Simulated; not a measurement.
# InSe monolayer compressed by 2 %: density of states by element and shell

InSe monolayer compressed by 2 %; a = 3.920 Å in the plane. A PBEsol calculation by the program (a plane-wave cutoff of 420 eV and 12 × 12 × 1 k-points). The curves are smoothed (Gaussian, σ = 0.14 eV). Zero is the top of the valence band.

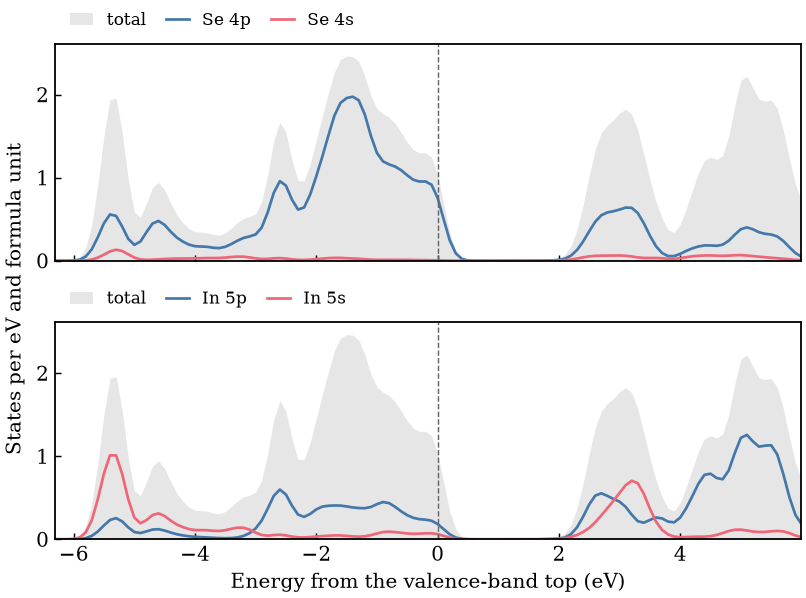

At the top of the valence band, within 1 eV of its edge, the states are mainly Se 4p (71 %) with In 5p (21 %). The gap is 2.0 eV wide. The tallest filled peak in the plot stands near −1.5 eV and is mainly Se 4p (79 %) with In 5p (16 %). The upper valence band spans 5.7 eV and holds 7 electrons per formula unit.

PBEsol as a rule gives too small a gap. Spin–orbit coupling is left out; with Se and In it would split and shift some states.

Run time: 13 s on 4 threads of Arm Neoverse V2, shared host (SCF, states at listed k-points and DOS, PBEsol, InSe, 4 atoms, k-mesh 12×12×1, cutoff 420 eV).
